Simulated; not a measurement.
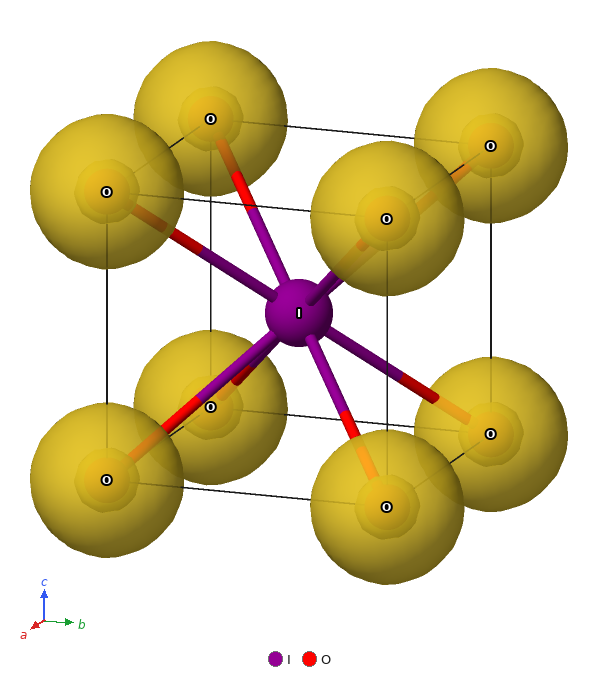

*IO. Isosurface of the electron localisation function at 0.7 (yellow), seen slightly off an axis. Core shells and regions of very low density are left out. Sticks mark near contacts.*

Space group Pm-3m; a structure generated by program, which may or may not match a known phase; computed without spin polarisation.

These are results of DFT PBE+D3(BJ), scalar-relativistic, plane waves, PAW, not measurements.

In a PAW calculation such maps are meaningful between the atoms, not at the nuclei.

Input

```
crystal:
  lattice:
    - [3.1645488017, 0.0, 0.0]
    - [0.0, 3.1645488017, 0.0]
    - [0.0, 0.0, 3.1645488017]
  atoms:
    - { symbol: I, position: [0.5, 0.5, 0.5] }
    - { symbol: O, position: [0.0, 0.0, 0.0] }
basis:
  ecutwfc: 420
kpoints:
  mp_grid: { grid: [18, 18, 18] }
hamiltonian:
  xc: pbe
  dispersion: d3bj
scf:
  occupations: { method: gaussian, width: 0.1 }
output:
  forces: true
  stress: true
  eigenvalues: true
  write_density: true
  write_potential: true
  elf: true
  volumetric_format: npy
relax:
  adjacent_minimum: "off"
  f_tol: 0.01
  max_steps: 80
  cell: { stress_tol: 0.05 }
```

Run with:

```sh
dft run input.yaml --threads 1 --pin off --max-ram 2560MiB --backend cpu --events-out ev --progress --plain --runs-dir out
```

Below, planes, directions and counts refer to the conventional cell (a = 3.16 Å, b = 3.16 Å, c = 3.16 Å, α = 90.00°, β = 90.00°, γ = 90.00°).

Describe the localisation domains.

Answer. The surface consists of one region wrapped around O (its valence shell), counted in one cell of 2 atoms. Regions shared between cells count once. Along the contacts the grid gives the following. I–O (2.74 Å): the ELF is about 0.25 at the midpoint; no shared electron pair shows on this line. I–I (3.16 Å): the ELF is about 0.30 at the midpoint.

Does the calculation give a band gap?

Answer. It is gapless in this calculation (a metal or semimetal).

Timing: the PBE+D3(BJ) cell relaxation behind this (2 atoms in its input) took 53 s on one thread of Arm Neoverse N1, with a peak memory of 0.39 GiB. The host was shared with other jobs. The program was a development build.
